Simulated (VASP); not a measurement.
# Bi: density of states

Bi (space group Im3̄m, No. 229), with a = 3.947 Å. Computed with r²SCAN+rVV10 in VASP (14 × 14 × 14 k-points). The cell was relaxed with r²SCAN+rVV10. Zero is the Fermi level.

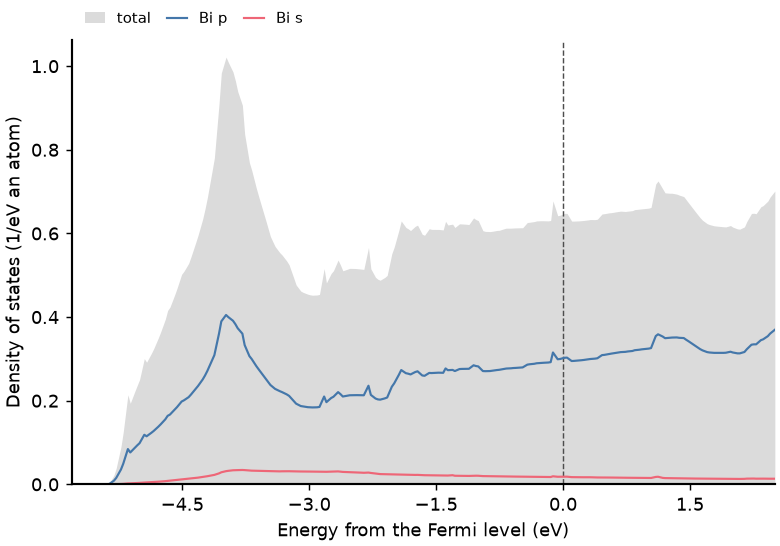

At the Fermi level there are 0.65 states per eV and atom. From about −5.3 eV up to zero the filled states follow one another without a break and hold 3 electrons an atom; taken together they are mainly Bi p (about 40 %). The run's other 12 electrons an atom lie deeper. Shares are parts of the total, and like the curves by orbital they count only what lies inside spheres round the atoms. The run leaves out spin–orbit coupling, which for Bi splits and shifts bands noticeably. This is not the usual form of Bi, which has the space group R3̄m.

The run (VASP, SCF and DOS, r2SCAN+rVV10, Bi, 1 atom, k-mesh 14×14×14, cutoff 400 eV) took 3.2 min on 2 MPI ranks of AMD EPYC 7R43 (Zen 3), shared host.
